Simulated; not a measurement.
## Geometry relaxation, with input and output: SnO$_{2}$ (part 1 of 2)

The run: geometry relaxation of SnO$_{2}$ (6 atoms in the cell). Method and program: DFT, PBEsol, PAW with the program's default frozen-core files, scalar-relativistic, no spin polarisation.

The structure derives from an entry of the Crystallography Open Database. It belongs to a series of runs on one base structure; here: reactant 1 relaxed, PAW files.

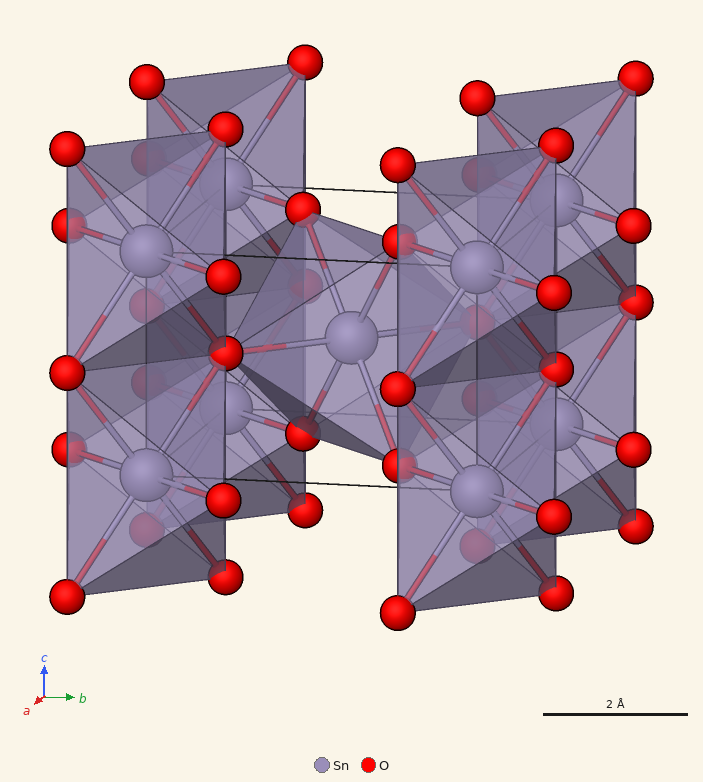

Figure 1. The structure as given in the input (polyhedral view of the cell of the calculation, seen slightly off an axis; polyhedra are completed across the faces of the cell).

The input:
```yaml
crystal:
  lattice:
    - [4.738, 0.0, 0.0]
    - [0.0, 4.738, 0.0]
    - [0.0, 0.0, 3.1865]
  atoms:
    - { symbol: Sn, position: [0.0, 0.0, 0.0] }
    - { symbol: Sn, position: [0.5, 0.5, 0.5] }
    - { symbol: O, position: [0.3071, 0.3071, 0.0] }
    - { symbol: O, position: [0.1929, 0.8071, 0.5] }
    - { symbol: O, position: [0.6929, 0.6929, 0.0] }
    - { symbol: O, position: [0.8071, 0.1929, 0.5] }
kpoints:
  mp_grid: { grid: [5, 5, 7] }
scf:
  occupations: { method: fermi_dirac, width: 0.02 }
hamiltonian:
  xc: pbesol
  pseudopotentials: { kind: paw }
output:
  forces: true
  stress: true
  eigenvalues: true
relax:
  f_tol: 0.005
  max_steps: 50
  cell: {}
```

Launch command:
```bash
dft run input.yaml --threads 2 --pin off --max-ram 5120MiB --backend cpu --events-out ev --progress --plain --runs-dir out
```

The program's output:
```
Engine: dft, aarch64-unknown-linux-gnu
Pseudopotentials: kind: paw
Pseudopotential: Sn, paw, valence charge 14, recommended cutoff 420 eV (normal), Sn.paw
Pseudopotential: O, paw, valence charge 6, recommended cutoff 420 eV (normal), O.paw
Functional definition: PBEsol
  exchange = pbesol_x
  correlation = pbesol_c
Crystal: 6 atoms, lattice volume = 71.533 Å³
Basis set: ecut = 420 eV, 1411 PW (Γ), exchange–correlation on 64×64×48 points (8 copies of the dense FFT grid, shifted against one another)
Bands: 32, of which v1, the nominal top of the filled ones, is band 26 counted from 1 (25 counted from 0)
Symmetry: 16 space group operations
Space group: P42/mnm (ITA 136), of the structure as read, at distance tolerance 4.2e-5 Å
k-points: 24 of 175
Non-local potential: Sn, projectors of the file, l = 0: 2, l = 1: 2, l = 2: 2, l = 3: 2
Non-local potential: O, projectors of the file, l = 0: 2, l = 1: 2, l = 2: 1
PAW form: soft (Blöchl's): semilocal exchange-correlation on the pseudo side does not see the compensation charge
PAW frozen core: Sn, regenerated for the run's functional, and the local potential with it (the file was generated under x = pbe(κ = 0.804, μ = 0.2195149727645171), c = pbe(β = 0.06672455060314922))
PAW frozen core: O, regenerated for the run's functional, and the local potential with it (the file was generated under x = pbe(κ = 0.804, μ = 0.2195149727645171), c = pbe(β = 0.06672455060314922))
PAW one-centre angular grid: Sn, 590 points (default); XC on 64 Gauss nodes
PAW one-centre angular grid: O, 110 points (default); XC on 64 Gauss nodes
Initial density: superposition of atomic densities (neutral atoms: chi_scale 0, normalization atom), corrected by the library's trained network
Initial wavefunctions: pseudopotential atomic-orbital guess
Functional: x = pbesol(κ = 0.804, μ = 0.12345679012345678), c = pbesol(β = 0.046)
SCF iter   1: F=—  HF=-14143.084771 eV  |F-HF|=—  |Δ(HF+E_count)|=         —  Δρ=1.60e-2  dr2=1.45e-1  ethr=1.77e-3  ⟨swp⟩=6.2  Hψ=3405  notcnv=0
preconditioner: auto → Resta (q_TF=auto, 2.587 Å⁻¹)  ε∞=3.6  [insulator: Δε(μ)=1.045 eV  Ē_g=19.572 eV  σ=0.020 eV  W_gap=1.00  n_scr=18 (ndim 8)  ℏωp=31.7 eV  f_vac=0.027  D(μ)=0.00/eV (n_scr^D=0)  ε∞_Penn≈3.6]
SCF iter   2: F=—  HF=-14143.043550 eV  |F-HF|=—  |Δ(HF+E_count)|=   4.12e-2  Δρ=2.55e-3  dr2=2.17e-3  ethr=2.78e-4  ⟨swp⟩=2.0  Hψ=1295  notcnv=0  defer=39
SCF iter   3: F=—  HF=-14143.043318 eV  |F-HF|=—  |Δ(HF+E_count)|=   2.33e-4  Δρ=1.21e-3  dr2=6.15e-4  ethr=4.17e-6  ⟨swp⟩=2.0  Hψ=1457  notcnv=0  defer=39
SCF iter   4: F=—  HF=-14143.043367 eV  |F-HF|=—  |Δ(HF+E_count)|=   4.94e-5  Δρ=4.60e-4  dr2=1.14e-4  ethr=1.18e-6  ⟨swp⟩=1.0  Hψ=729  notcnv=0  defer=39
SCF iter   5: F=—  HF=-14143.043371 eV  |F-HF|=—  |Δ(HF+E_count)|=   4.07e-6  Δρ=7.77e-5  dr2=4.90e-6  ethr=2.19e-7  ⟨swp⟩=3.0  Hψ=1510  notcnv=0  defer=39
SCF iter   6: F=—  HF=-14143.043304 eV  |F-HF|=—  |Δ(HF+E_count)|=   6.74e-5  Δρ=1.09e-5  dr2=7.34e-8  ethr=1.92e-10  ⟨swp⟩=8.7  Hψ=4034  notcnv=0
SCF iter   7: F=-14143.043304 eV  HF=-14143.043304 eV  |F-HF|=4.29e-10  |Δ(HF+E_count)|=   3.46e-8  Δρ=1.21e-6  dr2=1.42e-9  ethr=1.41e-10  ⟨swp⟩=2.9  Hψ=2749  notcnv=0
SCF 1 converged in 7 iterations: F = -14143.043304 eV  dr2 = 1.42e-9
  greatest PAW one-centre occupation: 0.997 electrons in one spin orbital (limit 2), on the Sn atom at site 0 (counted from 0), in its partial waves of l = 2
relax step   1: F+E_penalty+E_count = -14143.04330363 eV  Δ(F+E_penalty+E_count) = +0.000e0 eV  max|allowed force component| = 1.487e-1 eV/Å  Δτ_max = 0.0000 Å  P = +4.693 GPa  Ω = 71.533 Å³  (7 SCF iters, dr2 threshold 1.00e-7 eV, accepted)
Crystal: 6 atoms, lattice volume = 73.012 Å³
Basis set: ecut = 420 eV, 1435 PW (Γ), exchange–correlation on 64×64×48 points (8 copies of the dense FFT grid, shifted against one another)
Initial density: handed on by an earlier stage of this run
Initial wavefunctions: those handed on with the density
iter 1 solved again at ethr=1.86e-5 eV; its pass at ethr=3.10e-3 eV (dr2=9.69e-3 eV) is discarded
SCF iter   1: F=—  HF=-14143.061301 eV  |F-HF|=—  |Δ(HF+E_count)|=         —  Δρ=4.06e-3  dr2=9.67e-3  ethr=1.86e-5  ⟨swp⟩=2.6  Hψ=4001  notcnv=0
preconditioner: auto → Resta (q_TF=auto, 2.578 Å⁻¹)  ε∞=3.6  [insulator: Δε(μ)=0.925 eV  Ē_g=19.396 eV  σ=0.020 eV  W_gap=1.00  n_scr=18 (ndim 8)  ℏωp=31.3 eV  f_vac=0.029  D(μ)=0.00/eV (n_scr^D=0)  ε∞_Penn≈3.6]
SCF iter   2: F=—  HF=-14143.058562 eV  |F-HF|=—  |Δ(HF+E_count)|=   2.74e-3  Δρ=1.22e-3  dr2=8.89e-4  ethr=1.86e-5  ⟨swp⟩=2.0  Hψ=1188  notcnv=0
SCF iter   3: F=—  HF=-14143.058397 eV  |F-HF|=—  |Δ(HF+E_count)|=   1.65e-4  Δρ=5.66e-4  dr2=2.51e-4  ethr=1.71e-6  ⟨swp⟩=2.0  Hψ=1241  notcnv=0
SCF iter   4: F=—  HF=-14143.058320 eV  |F-HF|=—  |Δ(HF+E_count)|=   7.77e-5  Δρ=1.06e-4  dr2=1.17e-5  ethr=4.83e-7  ⟨swp⟩=2.5  Hψ=1346  notcnv=0
SCF iter   5: F=—  HF=-14143.058323 eV  |F-HF|=—  |Δ(HF+E_count)|=   3.11e-6  Δρ=3.61e-5  dr2=7.55e-7  ethr=2.24e-8  ⟨swp⟩=3.0  Hψ=1454  notcnv=0
SCF iter   6: F=-14143.058323 eV  HF=-14143.058323 eV  |F-HF|=2.17e-8  |Δ(HF+E_count)|=   7.04e-7  Δρ=4.90e-6  dr2=1.77e-8  ethr=1.15e-9  ⟨swp⟩=5.5  Hψ=2911  notcnv=0
SCF 2 converged in 6 iterations: F = -14143.058323 eV  dr2 = 1.77e-8
  greatest PAW one-centre occupation: 0.996 electrons in one spin orbital (limit 2), on the Sn atom at site 0 (counted from 0), in its partial waves of l = 2
relax step   2: F+E_penalty+E_count = -14143.05832342 eV  Δ(F+E_penalty+E_count) = -1.502e-2 eV  max|allowed force component| = 1.051e-2 eV/Å  Δτ_max = 0.0055 Å  P = +0.084 GPa  Ω = 73.012 Å³  energy of the carried Pulay correction = -8.120e-3 eV  (6 SCF iters, dr2 threshold 6.00e-7 eV, accepted)
Crystal: 6 atoms, lattice volume = 73.033 Å³
iter 1 solved again at ethr=1.11e-7 eV; its pass at ethr=3.10e-3 eV (dr2=5.76e-5 eV) is discarded
SCF iter   1: F=—  HF=-14143.058645 eV  |F-HF|=—  |Δ(HF+E_count)|=         —  Δρ=4.55e-4  dr2=6.04e-5  ethr=1.11e-7  ⟨swp⟩=3.0  Hψ=4227  notcnv=0
preconditioner: auto → Resta (q_TF=auto, 2.578 Å⁻¹)  ε∞=3.6  [insulator: Δε(μ)=0.925 eV  Ē_g=19.400 eV  σ=0.020 eV  W_gap=1.00  n_scr=18 (ndim 8)  ℏωp=31.3 eV  f_vac=0.026  D(μ)=0.00/eV (n_scr^D=0)  ε∞_Penn≈3.6]
SCF iter   2: F=—  HF=-14143.058583 eV  |F-HF|=—  |Δ(HF+E_count)|=   6.24e-5  Δρ=2.27e-4  dr2=1.57e-5  ethr=1.11e-7  ⟨swp⟩=2.4  Hψ=1109  notcnv=0
SCF iter   3: F=—  HF=-14143.058582 eV  |F-HF|=—  |Δ(HF+E_count)|=   6.33e-7  Δρ=7.17e-5  dr2=2.66e-6  ethr=3.01e-8  ⟨swp⟩=2.1  Hψ=1153  notcnv=0
SCF iter   4: F=-14143.058582 eV  HF=-14143.058582 eV  |F-HF|=2.30e-8  |Δ(HF+E_count)|=   2.61e-7  Δρ=1.59e-5  dr2=8.50e-8  ethr=1.15e-9  ⟨swp⟩=6.2  Hψ=3165  notcnv=0
SCF 3 converged in 4 iterations: F = -14143.058582 eV  dr2 = 8.50e-8
  greatest PAW one-centre occupation: 0.996 electrons in one spin orbital (limit 2), on the Sn atom at site 1 (counted from 0), in its partial waves of l = 2
relax step   3: F+E_penalty+E_count = -14143.05858175 eV  Δ(F+E_penalty+E_count) = -2.583e-4 eV  max|allowed force component| = 2.844e-2 eV/Å  Δτ_max = 0.0018 Å  P = -0.083 GPa  Ω = 73.033 Å³  energy of the carried Pulay correction = -8.236e-3 eV  (4 SCF iters, dr2 threshold 6.00e-7 eV, accepted)
Crystal: 6 atoms, lattice volume = 73.008 Å³
iter 1 solved again at ethr=2.61e-8 eV; its pass at ethr=3.10e-3 eV (dr2=1.36e-5 eV) is discarded
SCF iter   1: F=—  HF=-14143.058916 eV  |F-HF|=—  |Δ(HF+E_count)|=         —  Δρ=2.22e-4  dr2=1.40e-5  ethr=2.61e-8  ⟨swp⟩=2.8  Hψ=3818  notcnv=0
preconditioner: auto → Resta (q_TF=auto, 2.578 Å⁻¹)  ε∞=3.6  [insulator: Δε(μ)=0.928 eV  Ē_g=19.405 eV  σ=0.020 eV  W_gap=1.00  n_scr=18 (ndim 8)  ℏωp=31.3 eV  f_vac=0.026  D(μ)=0.00/eV (n_scr^D=0)  ε∞_Penn≈3.6]
SCF iter   2: F=—  HF=-14143.058865 eV  |F-HF|=—  |Δ(HF+E_count)|=   5.06e-5  Δρ=1.14e-4  dr2=3.79e-6  ethr=2.61e-8  ⟨swp⟩=2.0  Hψ=1075  notcnv=0
SCF iter   3: F=—  HF=-14143.058865 eV  |F-HF|=—  |Δ(HF+E_count)|=   7.91e-7  Δρ=2.89e-5  dr2=4.44e-7  ethr=7.29e-9  ⟨swp⟩=2.0  Hψ=1056  notcnv=0
SCF iter   4: F=-14143.058864 eV  HF=-14143.058864 eV  |F-HF|=1.78e-9  |Δ(HF+E_count)|=   1.14e-7  Δρ=5.99e-6  dr2=1.10e-8  ethr=9.72e-11  ⟨swp⟩=4.0  Hψ=3370  notcnv=0
SCF 4 converged in 4 iterations: F = -14143.058864 eV  dr2 = 1.10e-8
relax step   4: F+E_penalty+E_count = -14143.05886445 eV  Δ(F+E_penalty+E_count) = -2.827e-4 eV  max|allowed force component| = 1.058e-2 eV/Å  Δτ_max = 0.0013 Å  P = -0.031 GPa  Ω = 73.008 Å³  energy of the carried Pulay correction = -8.096e-3 eV  (4 SCF iters, dr2 threshold 5.06e-8 eV, accepted)
Crystal: 6 atoms, lattice volume = 72.985 Å³
iter 1 solved again at ethr=8.82e-9 eV; its pass at ethr=3.10e-3 eV (dr2=4.59e-6 eV) is discarded
SCF iter   1: F=—  HF=-14143.059058 eV  |F-HF|=—  |Δ(HF+E_count)|=         —  Δρ=1.19e-4  dr2=5.28e-6  ethr=8.82e-9  ⟨swp⟩=2.3  Hψ=3796  notcnv=0
preconditioner: auto → Resta (q_TF=auto, 2.578 Å⁻¹)  ε∞=3.6  [insulator: Δε(μ)=0.928 eV  Ē_g=19.407 eV  σ=0.020 eV  W_gap=1.00  n_scr=18 (ndim 8)  ℏωp=31.3 eV  f_vac=0.025  D(μ)=0.00/eV (n_scr^D=0)  ε∞_Penn≈3.6]
SCF iter   2: F=—  HF=-14143.059012 eV  |F-HF|=—  |Δ(HF+E_count)|=   4.59e-5  Δρ=6.43e-5  dr2=1.61e-6  ethr=8.82e-9  ⟨swp⟩=1.1  Hψ=792  notcnv=0
SCF iter   3: F=—  HF=-14143.059012 eV  |F-HF|=—  |Δ(HF+E_count)|=   3.86e-7  Δρ=1.47e-5  dr2=1.16e-7  ethr=3.09e-9  ⟨swp⟩=2.0  Hψ=1056  notcnv=0
SCF iter   4: F=-14143.059012 eV  HF=-14143.059012 eV  |F-HF|=7.99e-10  |Δ(HF+E_count)|=   2.87e-8  Δρ=3.19e-6  dr2=2.96e-9  ethr=1.78e-11  ⟨swp⟩=4.0  Hψ=3435  notcnv=0
SCF 5 converged in 4 iterations: F = -14143.059012 eV  dr2 = 2.96e-9
relax step   5: F+E_penalty+E_count = -14143.05901205 eV  Δ(F+E_penalty+E_count) = -1.476e-4 eV  max|allowed force component| = 4.146e-5 eV/Å  Δτ_max = 0.0007 Å  P = -0.001 GPa  Ω = 72.985 Å³  energy of the carried Pulay correction = -7.976e-3 eV  (4 SCF iters, dr2 threshold 9.25e-9 eV, accepted)
Initial wavefunctions: pseudopotential atomic-orbital guess (no wavefunctions were taken with the density)
iter 1 solved again at ethr=2.60e-8 eV; its pass at ethr=3.10e-3 eV (dr2=1.35e-5 eV) is discarded
SCF iter   1: F=—  HF=-14143.067608 eV  |F-HF|=—  |Δ(HF+E_count)|=         —  Δρ=2.39e-4  dr2=4.19e-6  ethr=2.60e-8  ⟨swp⟩=3.8  Hψ=5683  notcnv=0
preconditioner: auto → Resta (q_TF=auto, 2.578 Å⁻¹)  ε∞=3.6  [insulator: Δε(μ)=0.928 eV  Ē_g=19.406 eV  σ=0.020 eV  W_gap=1.00  n_scr=18 (ndim 8)  ℏωp=31.3 eV  f_vac=0.025  D(μ)=0.00/eV (n_scr^D=0)  ε∞_Penn≈3.6]
SCF iter   2: F=—  HF=-14143.067638 eV  |F-HF|=—  |Δ(HF+E_count)|=   3.05e-5  Δρ=1.17e-4  dr2=1.10e-6  ethr=8.05e-9  ⟨swp⟩=2.0  Hψ=1056  notcnv=0
SCF iter   3: F=—  HF=-14143.067662 eV  |F-HF|=—  |Δ(HF+E_count)|=   2.35e-5  Δρ=3.39e-5  dr2=9.11e-8  ethr=2.12e-9  ⟨swp⟩=2.2  Hψ=999  notcnv=0
SCF iter   4: F=—  HF=-14143.067663 eV  |F-HF|=—  |Δ(HF+E_count)|=   1.65e-6  Δρ=1.62e-6  dr2=6.09e-10  ethr=1.75e-10  ⟨swp⟩=2.0  Hψ=1152  notcnv=0
SCF iter   5: F=-14143.067663 eV  HF=-14143.067663 eV  |F-HF|=1.27e-11  |Δ(HF+E_count)|=   2.90e-9  Δρ=2.34e-7  dr2=1.73e-11  ethr=1.00e-12  ⟨swp⟩=5.1  Hψ=3051  notcnv=0
SCF 6 converged in 5 iterations: F = -14143.067663 eV  dr2 = 1.73e-11
relax step   6: F+E_penalty+E_count = -14143.06766337 eV  Δ(F+E_penalty+E_count) = -8.651e-3 eV  max|allowed force component| = 2.201e-4 eV/Å  Δτ_max = 0.0000 Å  P = +0.177 GPa  Ω = 72.985 Å³  stress off target by 1.83e-1 GPa  SCF on the basis re-selected at this cell (its energy is not comparable with the rows above)  (5 SCF iters)
basis re-selected at this cell: Δ(F+E_penalty+E_count) = -8.651e-3 eV, ΔP = +0.177 GPa vs the last step (what re-selecting the basis moved, of the pressure what is left beyond the Pulay correction that the steps carried, after the strain that the cell walked since its last selection, with what the two solves' SCF thresholds leave and, on support functions, any second-order correction that the steps lacked; it is no measure of the basis error at this ecutwfc). This SCF's stress stands 1.83e-1 GPa from its target on what of the cell is left free (relax.cell.stress_tol is 5.00e-2 GPa) and its largest allowed force component is 2.20e-4 eV/Å (relax.f_tol is 5.00e-3 eV/Å): not within both, so this SCF does not close the relaxation
Crystal: 6 atoms, lattice volume = 73.051 Å³
iter 1 solved again at ethr=2.80e-8 eV; its pass at ethr=3.10e-3 eV (dr2=1.46e-5 eV) is discarded
SCF iter   1: F=—  HF=-14143.067387 eV  |F-HF|=—  |Δ(HF+E_count)|=         —  Δρ=1.59e-4  dr2=1.48e-5  ethr=2.80e-8  ⟨swp⟩=2.0  Hψ=3777  notcnv=0
preconditioner: auto → Resta (q_TF=auto, 2.578 Å⁻¹)  ε∞=3.6  [insulator: Δε(μ)=0.919 eV  Ē_g=19.398 eV  σ=0.020 eV  W_gap=1.00  n_scr=18 (ndim 8)  ℏωp=31.3 eV  f_vac=0.025  D(μ)=0.00/eV (n_scr^D=0)  ε∞_Penn≈3.6]
SCF iter   2: F=—  HF=-14143.067338 eV  |F-HF|=—  |Δ(HF+E_count)|=   4.91e-5  Δρ=4.79e-5  dr2=1.30e-6  ethr=2.80e-8  ⟨swp⟩=2.0  Hψ=1045  notcnv=0
SCF iter   3: F=—  HF=-14143.067337 eV  |F-HF|=—  |Δ(HF+E_count)|=   1.54e-7  Δρ=2.25e-5  dr2=3.54e-7  ethr=2.50e-9  ⟨swp⟩=2.2  Hψ=991  notcnv=0
SCF iter   4: F=-14143.067337 eV  HF=-14143.067337 eV  |F-HF|=4.06e-9  |Δ(HF+E_count)|=   1.37e-8  Δρ=4.20e-6  dr2=1.78e-8  ethr=1.61e-10  ⟨swp⟩=3.0  Hψ=3064  notcnv=0
SCF 7 converged in 4 iterations: F = -14143.067337 eV  dr2 = 1.78e-8
relax step   7: F+E_penalty+E_count = -14143.06733747 eV  Δ(F+E_penalty+E_count) = +3.259e-4 eV  max|allowed force component| = 1.526e-5 eV/Å  Δτ_max = 0.0001 Å  P = +0.006 GPa  Ω = 73.051 Å³  energy of the carried Pulay correction = -3.645e-4 eV  (4 SCF iters, dr2 threshold 8.39e-8 eV, accepted)
iter 1 solved again at ethr=2.04e-8 eV; its pass at ethr=3.10e-3 eV (dr2=1.06e-5 eV) is discarded
SCF iter   1: F=—  HF=-14143.067601 eV  |F-HF|=—  |Δ(HF+E_count)|=         —  Δρ=2.03e-5  dr2=2.44e-8  ethr=2.04e-8  ⟨swp⟩=3.7  Hψ=5689  notcnv=0
preconditioner: auto → Resta (q_TF=auto, 2.578 Å⁻¹)  ε∞=3.6  [insulator: Δε(μ)=0.919 eV  Ē_g=19.399 eV  σ=0.020 eV  W_gap=1.00  n_scr=18 (ndim 8)  ℏωp=31.3 eV  f_vac=0.025  D(μ)=0.00/eV (n_scr^D=0)  ε∞_Penn≈3.6]
SCF iter   2: F=—  HF=-14143.067557 eV  |F-HF|=—  |Δ(HF+E_count)|=   4.39e-5  Δρ=1.05e-5  dr2=1.03e-8  ethr=4.69e-11  ⟨swp⟩=3.0  Hψ=1531  notcnv=0
SCF iter   3: F=—  HF=-14143.067557 eV  |F-HF|=—  |Δ(HF+E_count)|=   4.22e-7  Δρ=1.34e-6  dr2=7.46e-10  ethr=1.97e-11  ⟨swp⟩=2.1  Hψ=1041  notcnv=0
SCF iter   4: F=—  HF=-14143.067557 eV  |F-HF|=—  |Δ(HF+E_count)|=   1.43e-9  Δρ=8.83e-7  dr2=1.09e-10  ethr=1.44e-12  ⟨swp⟩=2.2  Hψ=1038  notcnv=0
SCF iter   5: F=-14143.067557 eV  HF=-14143.067557 eV  |F-HF|=2.18e-11  |Δ(HF+E_count)|=   1.86e-9  Δρ=2.90e-7  dr2=4.15e-11  ethr=1.00e-12  ⟨swp⟩=5.1  Hψ=2747  notcnv=0
SCF 8 converged in 5 iterations: F = -14143.067557 eV  dr2 = 4.15e-11
relax step   8: F+E_penalty+E_count = -14143.06755749 eV  Δ(F+E_penalty+E_count) = -2.200e-4 eV  max|allowed force component| = 8.382e-5 eV/Å  Δτ_max = 0.0000 Å  P = +0.009 GPa  Ω = 73.051 Å³  stress off target by 1.14e-2 GPa  SCF on the basis re-selected at this cell (its energy is not comparable with the rows above)  (5 SCF iters)
```

Time and hardware: the run behind this (6 atoms in its input) took 13 s of wall time on 2 threads of Arm Neoverse V1, with a peak memory of 0.37 GiB. The host was shared, and the program was a development build.
